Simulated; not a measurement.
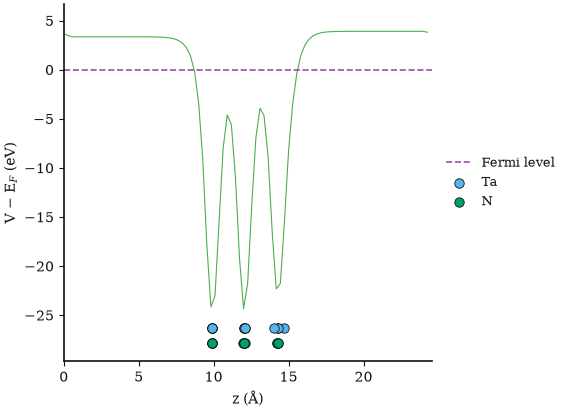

Plane-averaged electrostatic potential energy of an electron across the slab; circles at the bottom mark the heights of the atoms.

This input was run:

```
crystal:
  lattice:
    - [6.2014901218, 0.0, 0.0]
    - [0.0, 6.2014901218, 0.0]
    - [0.0, 0.0, 24.5364157186]
  atoms:
    - { symbol: Ta, position: [0.5, 0.5, 0.3260459919] }
    - { symbol: Ta, position: [0.5, 0.0, 0.3260459919] }
    - { symbol: Ta, position: [0.0, 0.5, 0.3260459919] }
    - { symbol: Ta, position: [0.0, 0.0, 0.3260459919] }
    - { symbol: "N", position: [0.25, 0.25, 0.3260459919] }
    - { symbol: "N", position: [0.25, 0.75, 0.3260459919] }
    - { symbol: "N", position: [0.75, 0.25, 0.3260459919] }
    - { symbol: "N", position: [0.75, 0.75, 0.3260459919] }
    - { symbol: Ta, position: [0.7804350063, 0.751420161, 0.4129088382] }
    - { symbol: Ta, position: [0.7225663782, 0.2503622063, 0.414506553] }
    - { symbol: Ta, position: [0.2178720616, 0.753031183, 0.4126908527] }
    - { symbol: Ta, position: [0.2748340194, 0.2484257716, 0.4147671744] }
    - { symbol: "N", position: [0.4974619114, 0.5306775356, 0.4099840917] }
    - { symbol: "N", position: [0.4999618476, -0.0303843808, 0.4127841343] }
    - { symbol: "N", position: [-0.0005021939, 0.4754016311, 0.4153127554] }
    - { symbol: "N", position: [-0.0030007815, 0.0322746629, 0.4116309686] }
    - { symbol: Ta, position: [0.0012392411, 0.0009608267, 0.5051888496] }
    - { symbol: Ta, position: [-0.0020007681, 0.5026644168, 0.5218347295] }
    - { symbol: Ta, position: [0.4958771905, 0.000609509, 0.503990373] }
    - { symbol: Ta, position: [0.4972375802, 0.4894253034, 0.4949408907] }
    - { symbol: "N", position: [0.7470116703, 0.745635288, 0.5025113165] }
    - { symbol: "N", position: [0.7513959092, 0.2542299749, 0.5048125559] }
    - { symbol: "N", position: [0.2494139348, 0.7442917564, 0.5030618251] }
    - { symbol: "N", position: [0.244499956, 0.256489409, 0.5057547839] }
basis:
  ecutwfc: 420
kpoints:
  mp_grid: { grid: [3, 3, 1] }
hamiltonian:
  xc: pbe
  dispersion: d3bj
scf:
  occupations: { method: gaussian, width: 0.1 }
output:
  forces: true
  eigenvalues: true
  write_density: true
  volumetric_format: npy
efield:
  axis: 3
  dipole_correction: true
  ramp_width: 0.04
```

Run as:
```bash
dft run input.yaml --threads 4 --pin off --max-ram 10240MiB --backend cpu --events-out ev --progress --plain --runs-dir out
```

### Read off the work function of each face.

The work function is 3.91 eV at the right face and 3.35 eV at the left.

### How thick are slab and vacuum?

The outermost atoms are 4.8 Å apart, which leaves 19.7 Å of vacuum in a cell 24.5 Å high.

### Do the two faces differ, and what does that say about the slab's dipole?

The vacuum level is 0.56 eV higher at the right than at the left, so the slab carries a dipole along its normal; the ramp in the vacuum, at or near the edge of the plot, is the dipole correction that keeps each side flat.

The atoms aren't at rest in this cell (largest force 3.1 eV/Å), so the relaxed material can differ. Spin-orbit coupling is left out, which matters for Ta.

Run time: the PBE+D3(BJ) single point behind this (24 atoms in its input) needed 25 s (wall time) on 4 threads of Arm Neoverse V1, with a peak memory of 2.4 GiB. The host was shared, and the program was a development build.
